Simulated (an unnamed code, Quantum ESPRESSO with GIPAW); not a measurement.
# ¹⁷O MAS NMR of H₂SeO₃ at two fields

H₂SeO₃, orthorhombic, space group P2₁2₁2₁ (No. 19). The magnetic shielding tensors come from a GIPAW calculation (PBEsol, Quantum ESPRESSO), after the atoms had been relaxed in the given cell. The field gradients at the nuclei come from a PBEsol calculation by the unnamed code on the same atoms. ¹⁷O has spin 5/2. Drawn is its central transition under fast spinning, to second order in the quadrupolar coupling, with 5.7 ppm of broadening; dotted lines mark the isotropic shifts.

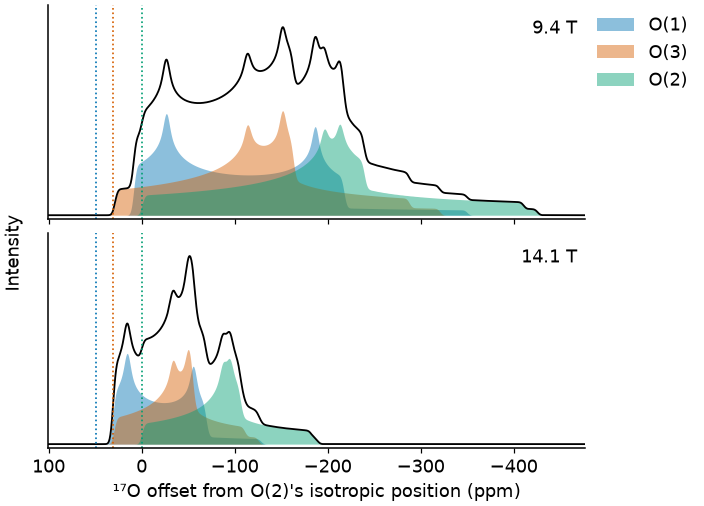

| site | neighbours | atoms in the computed cell | offset (ppm) | C_Q (MHz) | η |
| --- | --- | --- | --- | --- | --- |
| O(1) | one Se at 1.69 Å | 4 | 49.2 | 8.84 | 0.16 |
| O(3) | the oxygen of a hydroxyl group | 4 | 30.8 | 7.91 | 0.78 |
| O(2) | the oxygen of a hydroxyl group | 4 | 0.0 | 8.56 | 0.92 |

Each site gives one such line: its steps and horns come from crystallites in all orientations, not from several sites. The second-order effect pulls the line to the right of its isotropic position, the centre of gravity of O(1) by 160.3 ppm at 9.4 T and by 71.2 ppm at 14.1 T. In ppm it falls with the square of the field, so the line also narrows by the same factor, 2.2.

Measured cost of this study's runs, whether or not they are used above (PBEsol, H2SeO3, 24 atoms, k-mesh 4×3×2), on shared hosts:

| program | run | cutoff | hardware | wall time |
| --- | --- | --- | --- | --- |
| unnamed code | SCF and fields at the nuclei | 420 eV | 4 threads of Arm Neoverse V1 | 7.3 s |

Each time is that of one step. Some steps read the files of earlier runs, which need not all be listed here.

[This study's Quantum ESPRESSO runs used a patched development version (8.0dev).]
